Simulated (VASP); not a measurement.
# How the atoms sit in TaAs

TaAs, tetragonal, space group I4₁md (No. 109); a = 3.407 Å and c = 11.577 Å. The picture shows the structure after relaxing cell and atoms with LDA in VASP.

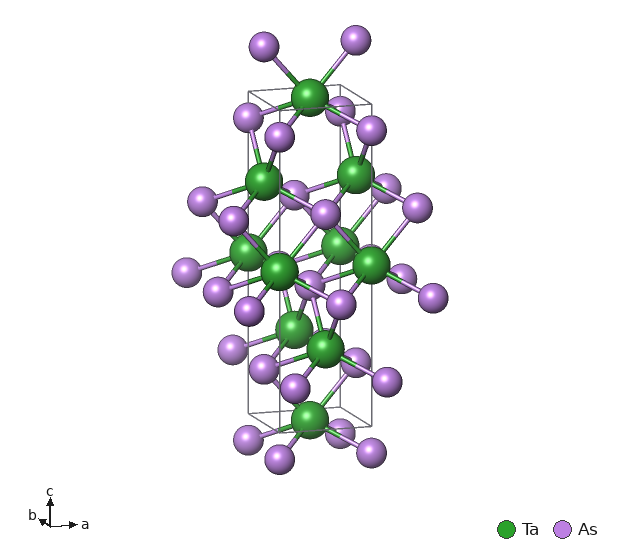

Thin lines mark the conventional cell. Atoms beyond the cell are drawn where they complete the neighbours of those inside.

Around each Ta lie six As, at the corners of a trigonal prism, 2.58–2.59 Å away. The TaAs₆ trigonal prisms share faces, edges and corners with one another. Each As is bound to six Ta. The bonds link all atoms into one three-dimensional net.

The conventional cell holds 4 formula units in 134.4 Å³, which makes a density of 12.65 g/cm³.

Run time: 21 s on 8 MPI ranks of Intel Xeon 6975P-C (Granite Rapids), shared host (VASP, cell relaxation, LDA, TaAs, 4 atoms, k-mesh 6×6×6, cutoff 450 eV).
